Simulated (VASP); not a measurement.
System: Ti$_{2}$O.

```xyz
3
Lattice="2.9194 0.0000 0.0000 -1.4597 2.5283 0.0000 0.0000 0.0000 4.7130" Properties=species:S:1:pos:R:3 pbc="T T T"
Ti    1.4597    0.8427    1.3137
Ti    0.0000    1.6855    3.3993
O     0.0000    0.0000    0.0000
```

Space group P-3m1; not relaxed (largest force 1.3 eV/Å); computed pressure about 5 GPa in this cell.

Level of theory: Kohn-Sham DFT of a periodic cell, PBEsol, VASP PAW PBE potentials, recommended (VASP).

### What can the converged valence pseudo-density and electron localisation function tell about the bonding?

Ti–O (2.14 Å): the density is about 0.44 e/Å³ at the midpoint; the ELF peaks at about 0.80 in the valence shell of O, 0.6 Å from its nucleus, and is about 0.15 at the midpoint (no localised pair shows between them).
Ti–Ti (2.68 Å): ρ is about 0.27 e/Å³ halfway; the ELF is about 0.20 at the midpoint (no localised pair shows between them).
The ELF has a maximum of about 0.85 in the space between the atoms, 1.7 Å from four Ti atoms, on no atom or two-centre bond.

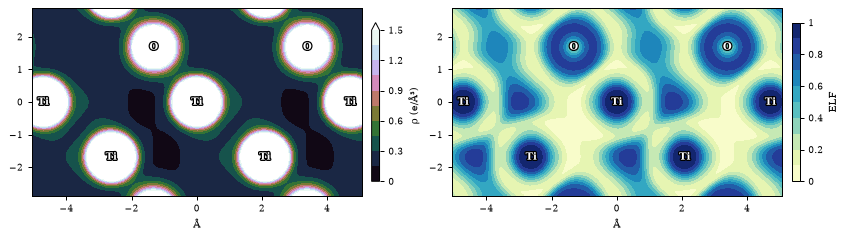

Computed valence pseudo-density and electron localisation function on the (110) plane of the conventional cell, in this order. 

The PBEsol single point behind this (3 atoms in its input) took 23 s (wall time) on one MPI rank of Intel Xeon Platinum 8375C (Ice Lake). Command: `mpirun -np 1 vasp_std > vasp.out`. The host was shared, so the time is rough.
